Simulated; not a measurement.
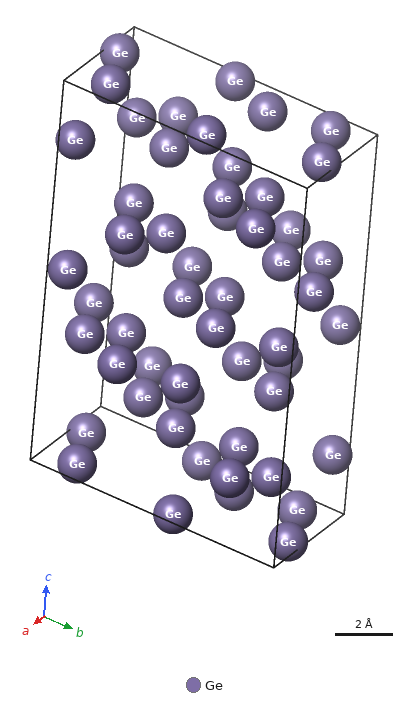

The starting structure (spheres-only view of the cell of the calculation, seen slightly off an axis).

Geometry relaxation, with input and output: Ge (part 1 of 3)

- system: Ge (defect cell, 47 atoms in the cell)
- method: DFT PBE, scalar-relativistic, plane waves, PAW, spin-polarised

The structure derives from a Materials Project entry.

## Input file
```yaml
crystal:
  lattice:
    - [-5.996379, 3.462011, 6.599378]
    - [5.996379, -3.462011, 6.599378]
    - [5.996379, 10.386033, -6.599378]
  atoms:
    - { symbol: Ge, position: [0.198117, 0.864784, 0.0] }
    - { symbol: Ge, position: [0.03145, 0.198117, 0.166667] }
    - { symbol: Ge, position: [0.53145, 0.698117, 0.166667] }
    - { symbol: Ge, position: [0.364784, 0.031451, 0.333333] }
    - { symbol: Ge, position: [0.864784, 0.531451, 0.333333] }
    - { symbol: Ge, position: [0.698117, 0.864784, 0.5] }
    - { symbol: Ge, position: [0.198117, 0.364784, 0.5] }
    - { symbol: Ge, position: [0.03145, 0.698117, 0.666667] }
    - { symbol: Ge, position: [0.53145, 0.198117, 0.666667] }
    - { symbol: Ge, position: [0.364784, 0.531451, 0.833333] }
    - { symbol: Ge, position: [0.864784, 0.031451, 0.833333] }
    - { symbol: Ge, position: [0.114784, 0.448117, 0.0] }
    - { symbol: Ge, position: [0.614784, 0.948117, 0.0] }
    - { symbol: Ge, position: [0.448117, 0.28145, 0.166667] }
    - { symbol: Ge, position: [0.948117, 0.78145, 0.166667] }
    - { symbol: Ge, position: [0.781451, 0.114784, 0.333333] }
    - { symbol: Ge, position: [0.281451, 0.614784, 0.333333] }
    - { symbol: Ge, position: [0.114784, 0.948117, 0.5] }
    - { symbol: Ge, position: [0.614784, 0.448117, 0.5] }
    - { symbol: Ge, position: [0.448117, 0.78145, 0.666667] }
    - { symbol: Ge, position: [0.948117, 0.28145, 0.666667] }
    - { symbol: Ge, position: [0.781451, 0.614784, 0.833333] }
    - { symbol: Ge, position: [0.281451, 0.114784, 0.833333] }
    - { symbol: Ge, position: [0.385216, 0.051883, 0.0] }
    - { symbol: Ge, position: [0.8800010487, 0.5520103579, -0.0033133786], spin: 0.5 }
    - { symbol: Ge, position: [0.718549, 0.885216, 0.166667] }
    - { symbol: Ge, position: [0.218549, 0.385216, 0.166667] }
    - { symbol: Ge, position: [0.051883, 0.71855, 0.333333] }
    - { symbol: Ge, position: [0.551883, 0.21855, 0.333333] }
    - { symbol: Ge, position: [0.385216, 0.551883, 0.5] }
    - { symbol: Ge, position: [0.885216, 0.051883, 0.5] }
    - { symbol: Ge, position: [0.718549, 0.385216, 0.666667] }
    - { symbol: Ge, position: [0.218549, 0.885216, 0.666667] }
    - { symbol: Ge, position: [0.051883, 0.21855, 0.833333] }
    - { symbol: Ge, position: [0.551883, 0.71855, 0.833333] }
    - { symbol: Ge, position: [0.8020574136, 0.1351889718, 0.0006736427], spin: 0.5 }
    - { symbol: Ge, position: [0.301883, 0.635216, 0.0] }
    - { symbol: Ge, position: [0.135216, 0.968549, 0.166667] }
    - { symbol: Ge, position: [0.6360559506, 0.4691051829, 0.1654419781], spin: 0.5 }
    - { symbol: Ge, position: [0.46855, 0.801883, 0.333333] }
    - { symbol: Ge, position: [0.96855, 0.301883, 0.333333] }
    - { symbol: Ge, position: [0.801883, 0.635216, 0.5] }
    - { symbol: Ge, position: [0.301883, 0.135216, 0.5] }
    - { symbol: Ge, position: [0.135216, 0.468549, 0.666667] }
    - { symbol: Ge, position: [0.635216, 0.968549, 0.666667] }
    - { symbol: Ge, position: [0.4667647611, 0.301601683, 0.8329051348], spin: 0.5 }
    - { symbol: Ge, position: [0.96855, 0.801883, 0.833333] }
magnetization:
  spin_polarized: true
basis:
  ecutwfc: 420
  fft_grid_basis: typed
kpoints:
  mp_grid: { grid: [2, 2, 2] }
hamiltonian:
  xc: pbe
  pseudopotentials: { kind: paw }
scf:
  occupations: { method: gaussian, width: 0.05 }
output:
  forces: true
  stress: false
  eigenvalues: false
  bader: false
  write_density: false
  volumetric_format: npy
  populations: true
relax:
  adjacent_minimum: "off"
  max_steps: 30
  f_tol: 0.05
```

Hardware: 8 threads of Arm Neoverse N1, 98 GiB of memory available, shared host.

Launched with:
```bash
dft run input.yaml --threads 8 --pin off --max-ram 16384MiB --backend cpu --events-out ev --progress --plain --runs-dir out
```

## Output
```
settings of this run that can trade accuracy for cost: output.eigenvalues: false. Do not mix this run's numbers with those of runs without the same settings; the input reference describes each key
Engine: dft, aarch64-unknown-linux-gnu
Pseudopotentials: kind: paw
Pseudopotential: Ge, paw, valence charge 14, recommended cutoff 420 eV (normal), Ge.paw
Functional definition: PBE
  parameter kappa = 0.804
  parameter beta = 0.06672455060314922
  exchange = pbe_x(kappa = kappa, mu = beta*pi^2/3)
  correlation = pbe_c(beta = beta)
Crystal: 47 atoms, lattice volume = 1096.000 Å³
Basis set: ecut = 420 eV, 21365 PW (Γ), exchange–correlation on 128×128×192 points (8 copies of the dense FFT grid, shifted against one another)
Bands: 396, of which v1, the nominal top of the filled ones, is band 329 counted from 1 (328 counted from 0)
Symmetry: 1 space group operations
Space group: P1 (ITA 1), of the structure as read, at distance tolerance 1.0e-4 Å
Magnetic group: BNS 1.1 (UNI 1), of the structure as read, at distance tolerance 1.0e-4 Å
k-points: 8
Non-local potential: Ge, projectors of the file, l = 0: 2, l = 1: 2, l = 2: 3, l = 3: 1
PAW form: soft (Blöchl's): semilocal exchange-correlation on the pseudo side does not see the compensation charge
PAW one-centre angular grid: Ge, 590 points (default); XC on 64 Gauss nodes
Initial density: superposition of atomic densities (chi_scale 0.1, normalization cell)
Starting moments: Σ|m| = 2 μB on 4 of 47 sites
Initial wavefunctions: pseudopotential atomic-orbital guess
Functional: x = pbe(κ = 0.804, μ = 0.2195149727645171), c = pbe(β = 0.06672455060314922)
iter 1 solved again at ethr=1.55e-3 eV; its pass at ethr=3.10e-3 eV (dr2=1.02e1 eV) is discarded
SCF iter   1: F=—  HF=-201861.082113 eV  |F-HF|=—  |Δ(HF+E_count)|=         —  Δρ=2.17e-2 (↑2.12e-2 ↓2.17e-2)  dr2=1.02e1  dr2_m=1.94e0  M=0.077 μB ∫|m|=0.252 μB  β_m=0.30  ethr=1.55e-3  ⟨swp⟩=1.6  Hψ=29814  notcnv=0
preconditioner: auto → Resta (q_TF=auto, 2.506 Å⁻¹)  ε∞=2.7  [insulator: Δε(μ)=0.078 eV  Ē_g=22.253 eV  σ=0.050 eV  W_gap=0.73  n_scr=300 (ndim 8)  ℏωp=28.8 eV  f_vac=0.011  D(μ)=4.43/eV (n_scr^D=10)  ε∞_Penn≈2.7]
spin=Collinear: Resta preconditioning applied to the charge; magnetization (m = ρ↑ − ρ↓) channel mixes plain (no charge-response kernel on spin).
SCF iter   2: F=—  HF=-201860.695774 eV  |F-HF|=—  |Δ(HF+E_count)|=   3.86e-1  Δρ=1.60e-2 (↑1.55e-2 ↓1.60e-2)  dr2=5.76e0  dr2_m=9.65e-1  M=0.138 μB ∫|m|=0.215 μB  β_m=0.30  ethr=1.55e-3  ⟨swp⟩=1.3  Hψ=6342  notcnv=0
preconditioner: auto → Kerker (q_TF=auto, 2.506 Å⁻¹)  [metal: Δε(μ)=0.009 eV  Ē_g=22.314 eV  σ=0.050 eV  W_gap=0.10  n_scr=300 (ndim 8)  ℏωp=28.8 eV  f_vac=0.017  D(μ)=8.78/eV (n_scr^D=32)]
spin=Collinear: Kerker preconditioning applied to the charge; magnetization (m = ρ↑ − ρ↓) channel mixes plain (no charge-response kernel on spin).
SCF iter   3: F=—  HF=-201860.268358 eV  |F-HF|=—  |Δ(HF+E_count)|=   4.27e-1  Δρ=7.67e-3 (↑7.00e-3 ↓7.67e-3)  dr2=1.16e0  dr2_m=4.77e-1  M=0.229 μB ∫|m|=0.260 μB  β_m=0.30  ethr=8.76e-4  ⟨swp⟩=3.1  Hψ=8602  notcnv=0  defer=8
SCF iter   4: F=—  HF=-201860.228892 eV  |F-HF|=—  |Δ(HF+E_count)|=   3.95e-2  Δρ=5.00e-3 (↑4.98e-3 ↓5.00e-3)  dr2=3.02e-1  dr2_m=2.38e-1  M=0.159 μB ∫|m|=0.201 μB  β_m=0.30  ethr=1.76e-4  ⟨swp⟩=2.0  Hψ=7292  notcnv=0  defer=847
SCF iter   5: F=—  HF=-201860.233404 eV  |F-HF|=—  |Δ(HF+E_count)|=   4.51e-3  Δρ=3.58e-3 (↑3.49e-3 ↓3.58e-3)  dr2=1.45e-1  dr2_m=1.18e-1  M=0.142 μB ∫|m|=0.177 μB  β_m=0.30  ethr=4.59e-5  ⟨swp⟩=2.0  Hψ=5610  notcnv=0  defer=847
SCF iter   6: F=—  HF=-201860.244857 eV  |F-HF|=—  |Δ(HF+E_count)|=   1.15e-2  Δρ=2.52e-3 (↑2.43e-3 ↓2.52e-3)  dr2=2.43e-2  dr2_m=5.87e-2  M=0.121 μB ∫|m|=0.151 μB  β_m=0.30  ethr=2.21e-5  ⟨swp⟩=2.0  Hψ=6949  notcnv=0  defer=847
SCF iter   7: F=—  HF=-201860.250612 eV  |F-HF|=—  |Δ(HF+E_count)|=   5.75e-3  Δρ=1.75e-3 (↑1.75e-3 ↓1.71e-3)  dr2=9.08e-3  dr2_m=2.93e-2  M=0.109 μB ∫|m|=0.135 μB  β_m=0.30  ethr=3.70e-6  ⟨swp⟩=2.0  Hψ=7864  notcnv=0  defer=927
SCF iter   8: F=—  HF=-201860.252934 eV  |F-HF|=—  |Δ(HF+E_count)|=   2.32e-3  Δρ=1.29e-3 (↑1.29e-3 ↓1.15e-3)  dr2=2.37e-3  dr2_m=1.46e-2  M=0.098 μB ∫|m|=0.121 μB  β_m=0.30  ethr=1.38e-6  ⟨swp⟩=2.6  Hψ=10355  notcnv=0  defer=934
Mixer restart at iter 8: flushing history
spin-set hold released at iteration 8 (site moments contracting): the magnetisation degrees of freedom join the quasi-Newton model from the next iteration; the mixer history was flushed
SCF iter   9: F=—  HF=-201860.253668 eV  |F-HF|=—  |Δ(HF+E_count)|=   7.34e-4  Δρ=9.04e-4 (↑9.04e-4 ↓8.17e-4)  dr2=1.70e-3  dr2_m=7.28e-3  M=0.089 μB ∫|m|=0.109 μB  β_m=0.65  ethr=3.60e-7  ⟨swp⟩=2.2  Hψ=7754  notcnv=0  defer=934
preconditioner: auto → Resta (q_TF=auto, 2.506 Å⁻¹)  ε∞=2.7  [insulator: Δε(μ)=0.104 eV  Ē_g=22.347 eV  σ=0.050 eV  W_gap=0.55  n_scr=300 (ndim 8)  ℏωp=28.8 eV  f_vac=0.068  D(μ)=9.23/eV (n_scr^D=32)  ε∞_Penn≈2.7]
spin=Collinear: Resta preconditioning applied to the charge; magnetization (m = ρ↑ − ρ↓) channel mixes plain (no charge-response kernel on spin).
SCF iter  10: F=—  HF=-201860.255158 eV  |F-HF|=—  |Δ(HF+E_count)|=   1.49e-3  Δρ=9.99e-5 (↑9.99e-5 ↓6.59e-5)  dr2=8.98e-4  dr2_m=1.91e-5  M=0.054 μB ∫|m|=0.067 μB  β_m=0.57  ethr=2.59e-7  ⟨swp⟩=2.0  Hψ=7224  notcnv=0  defer=934
SCF iter  11: F=—  HF=-201860.255078 eV  |F-HF|=—  |Δ(HF+E_count)|=   7.92e-5  Δρ=5.25e-5 (↑5.25e-5 ↓4.11e-5)  dr2=1.72e-4  dr2_m=1.35e-5  M=0.049 μB ∫|m|=0.061 μB  β_m=0.68  ethr=1.36e-7  ⟨swp⟩=2.4  Hψ=9155  notcnv=0  defer=934
SCF iter  12: F=—  HF=-201860.255157 eV  |F-HF|=—  |Δ(HF+E_count)|=   7.90e-5  Δρ=3.89e-5 (↑3.89e-5 ↓2.93e-5)  dr2=4.66e-5  dr2_m=7.56e-6  M=0.039 μB ∫|m|=0.050 μB  β_m=0.72  ethr=9.50e-9  ⟨swp⟩=1.8  Hψ=16102  notcnv=0
SCF iter  13: F=—  HF=-201860.255208 eV  |F-HF|=—  |Δ(HF+E_count)|=   5.10e-5  Δρ=2.45e-5 (↑2.45e-5 ↓1.67e-5)  dr2=2.63e-5  dr2_m=3.29e-6  M=0.027 μB ∫|m|=0.037 μB  β_m=0.66  ethr=7.09e-9  ⟨swp⟩=3.0  Hψ=13314  notcnv=0
SCF iter  14: F=—  HF=-201860.255218 eV  |F-HF|=—  |Δ(HF+E_count)|=   9.64e-6  Δρ=1.48e-5 (↑1.47e-5 ↓1.48e-5)  dr2=3.57e-6  dr2_m=2.07e-6  M=0.022 μB ∫|m|=0.031 μB  β_m=0.80  ethr=4.00e-9  ⟨swp⟩=3.0  Hψ=12930  notcnv=0
SCF iter  15: F=—  HF=-201860.255227 eV  |F-HF|=—  |Δ(HF+E_count)|=   9.26e-6  Δρ=1.25e-5 (↑9.70e-6 ↓1.25e-5)  dr2=5.34e-6  dr2_m=1.11e-6  M=0.016 μB ∫|m|=0.023 μB  β_m=0.83  ethr=5.43e-10  ⟨swp⟩=3.0  Hψ=12969  notcnv=0
SCF iter  16: F=—  HF=-201860.255231 eV  |F-HF|=—  |Δ(HF+E_count)|=   3.69e-6  Δρ=8.77e-6 (↑8.77e-6 ↓7.90e-6)  dr2=1.17e-6  dr2_m=6.65e-7  M=0.012 μB ∫|m|=0.018 μB  β_m=0.91  ethr=5.43e-10  ⟨swp⟩=3.0  Hψ=12128  notcnv=0
SCF iter  17: F=-201860.255234 eV  HF=-201860.255235 eV  |F-HF|=1.35e-6  |Δ(HF+E_count)|=   4.40e-6  Δρ=5.72e-6 (↑5.72e-6 ↓4.82e-6)  dr2=1.70e-6  dr2_m=2.16e-7  M=0.007 μB ∫|m|=0.011 μB  ethr=1.78e-10  ⟨swp⟩=3.0  Hψ=12898  notcnv=0
WARN: the starting moments were not kept: the SCF closed with an absolute magnetisation of 1.1e-2 μB, where they sum to 2 μB in size (4 sites). That is at most 0.1 of that sum. Measured as dr2_m measures the in/out step, that magnetisation stands 2.5e-6 eV from none, at or under the dr2_threshold of 6.3e-5 eV: it is no larger than a step whose dr2_m would equal this threshold. The system may hold no moment; this SCF shows only that its start led to no more than that. To try another start: raise the starting moments (crystal.atoms[].spin, magnetization.per_species, magnetization.initial_magnetization, or on a non-collinear deck that types none of these the spinor_matrix: blocks that start its atoms; where the total moment is fixed, keep their sum and leave initial_magnetization as it is; typed ones take the place of any that the run laid by itself, positive ones on a crystal's lanthanoids without a Hubbard term where scf.initial_density.shell_occupations: [] is typed) or, if the notice of its spin-set hold's release reads "site moments contracting" or "site moments show no strong build", lengthen the hold (scf.mixing.spin_hold: { on: { confirm: 4 } }). Each may lead to a state that holds a moment. A second SCF, from the converged charge density, with the starting moments and any scf.initial_density.shell_occupations laid on it anew, would have followed, and was not run: the deck does not ask for one (magnetization.retry_lost_moments is false, the default). To let it run, set magnetization.retry_lost_moments: true and run the deck again, where that key's refused combinations let it; where memory then withholds it, that run's warning says so.
SCF 1 converged in 17 iterations: F = -201860.255234 eV  dr2 = 1.70e-6
  greatest PAW one-centre occupation: 0.998 electrons in one spin orbital (limit 2), on the Ge atom at site 38 (counted from 0), in its partial waves of l = 2
relax step   1: F+E_penalty+E_count = -201860.25523394 eV  Δ(F+E_penalty+E_count) = +0.000e0 eV  max|allowed force component| = 9.163e-1 eV/Å  Δτ_max = 0.0000 Å  (17 SCF iters, dr2 threshold 6.25e-5 eV, accepted)
Initial density: handed on by an earlier stage of this run
Starting moments: Σ|m| = 2 μB on 4 of 47 sites; this step starts from the density that it was given
Initial wavefunctions: those handed on with the density
iter 1 solved again at ethr=1.35e-5 eV; its pass at ethr=3.10e-3 eV (dr2=8.88e-2 eV) is discarded
```

The run behind this (47 atoms in its input) took 18 min (wall time) on 8 threads of Arm Neoverse N1. The machine was shared, and the program was a development build.
